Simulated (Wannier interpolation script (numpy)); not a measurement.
# Spin Hall conductivity of Nb

Nb (space group Im3̄m, No. 229), a = 3.328 Å. The run is a PBE calculation with spin–orbit coupling in Quantum ESPRESSO; Wannier functions (6 × 6 × 6 k-points) carry it to the 132 × 132 × 132 points of the sum, with Fermi occupations at 300 K. In σ^z_xy the upper letter is the direction of the spin, the lower ones those of current and field. The unit, (ħ/e) S/cm, gives half the numbers of ħ/2e. In this cubic crystal one number holds for every such set of perpendicular axes, up to the sign.

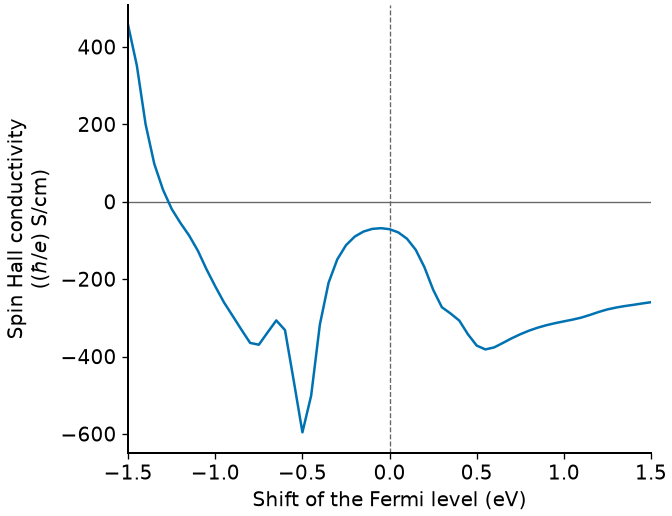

The spin Hall conductivity of the neutral crystal, at zero shift, is −71 (ħ/e) S/cm. It is sensitive to the filling: within 0.1 eV to either side it ranges from −96 to −68 (ħ/e) S/cm. The sign changes at about −1.25 eV. The curve lies farthest from zero at −0.50 eV, with −596 (ħ/e) S/cm. Other potentials or Wannier functions can move such values by a tenth or more. Small kinks in the curve can come from the finite mesh. Shifting the Fermi level leaves the bands as they are, which real doping does only roughly. The sum holds the intrinsic contribution only, without scattering.

Wall times in the study that this comes from, which may hold more runs than are used here (PBE, spin-orbit, Nb, 1 atom, cutoff 952.4 eV), on shared hosts:

| program | run | k-mesh | hardware | wall time |
| --- | --- | --- | --- | --- |
| Quantum ESPRESSO's pw.x | SCF | 9×9×9 | 8 MPI ranks of Arm Neoverse V1 | 5.8 s |
| Quantum ESPRESSO's pw.x | states at fixed density | 6×6×6 | 8 MPI ranks of Arm Neoverse V1 | 40 s |
| Wannier interpolation script | sums over meshes up to 132×132×132 | 6×6×6 | 8 threads of Arm Neoverse V1 | 18 s |

Each time is that of one step. Some steps read the files of earlier runs, which need not all be listed here.
